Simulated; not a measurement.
## NaH (Fm-3m): heat capacity C_V against temperature, fitted and tested on a withheld row

System: NaH (Fm-3m), 1 Na and 1 H in the cell. Cell as run: a = 3.417, b = 3.417, c = 3.417 Å, angles 60.0, 60.0, 60.0°, 2 atoms. From the study “NaH (Fm-3m): phonons and vibrational spectra”.

Method: DFT PBE, scalar-relativistic, plane waves, PAW; PAW set soft_1. Settings shared by all rows: cutoff 420 eV, 8×8×8 k-mesh, 4×4×4 q-mesh, fixed occupations, PAW set soft 1. Without the field, the optical modes at Γ form one degenerate level at 494 cm⁻¹. With the macroscopic field of the longitudinal modes the top of the zone-centre spectrum lies at 890 cm⁻¹, against 494 cm⁻¹ without it. These are harmonic frequencies at zero temperature: anharmonic shifts, linewidths and thermal expansion are left out.

Harmonic thermodynamic functions per atom, from the density of states. Interpolated from a 4×4×4 q mesh.

Results; the value marked ? is withheld:

```tsv
temperature (K)	heat capacity C_V (J/mol-atom/K)
0	0.00
50	3.70
100	8.74
200	13.64
300	17.32
400	19.75
500	21.27
600	22.24
700	22.88
800	23.33
900	23.64
1000	?
```

Q: Choose a law, fit it, and give the withheld heat capacity C_V (temperature = 1000 K).

**Law.** At high temperature the harmonic heat capacity approaches 3R as C_V = 3R (1 − Θ²/20T²), a straight line in 1/T², with Θ the second-moment Debye temperature. Only rows above 0.85 × 3R are used. In symbols, C_V = c0 + c1 (10⁴/T²), with heat capacity C_V in J/mol-atom/K.

**Fit.** Least squares on 5 rows: the means are 0.0232314 for 10⁴/T² and 22.672 for the value; the sums about the means are Sxx = 4.8618e-4 and Sxy = -0.0416031. So c1 = Sxy/Sxx = -85.5716 and c0 = 22.672 − c1 × 0.0232314 = 24.6599.

```tsv
temperature (K)	10⁴/T²	computed	fit	computed − fit
500	0.04	21.27	21.237	0.033
600	0.027778	22.24	22.283	-0.043
700	0.020408	22.88	22.914	-0.034
800	0.015625	23.33	23.323	0.007
900	0.012346	23.64	23.603	0.037
```

The intercept, 24.66, stands against 3R = 24.94 J/(mol K). From the slope, Θ = √(−20 × 10⁴ c1 / c0) = 833 K. The 1/T⁴ term that the line leaves out flattens the slope, so this Θ is somewhat low.

**Prediction.** At temperature = 1000 K, 10⁴/T² = 0.01, so the law predicts 23.804 J/mol-atom/K. The computed value is 23.88 J/mol-atom/K, 0.076 above the prediction (0.3 % of it). The row lies beyond the fitted rows, so this is an extrapolation. The miss is 2.3 times the rms residual of the fit, 0.033.

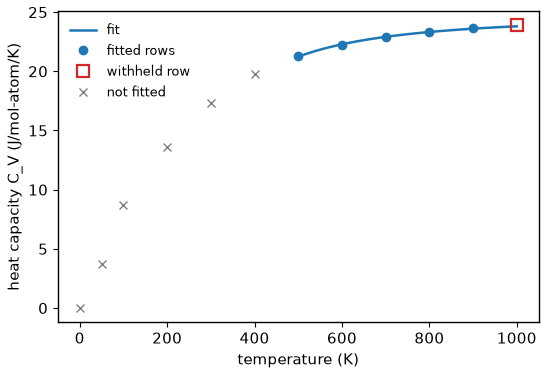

The rows, the fitted law and the withheld row.

Run time: 20 s on 4 threads of Arm Neoverse V1, shared host (DFPT phonons, PBE, NaH, 2 atoms, k-mesh 8×8×8, cutoff 420 eV, q-mesh 4×4×4).

[Logs are printed without paths, hosts, clocks, repeated set-up lines and the standing remarks that a program may print on its own settings, such as how far it seeks lower states.]

[Hosts, paths, dates, database ids (printed as entryN), source tags and the programs' standing remarks are cut or masked in the printed files.]
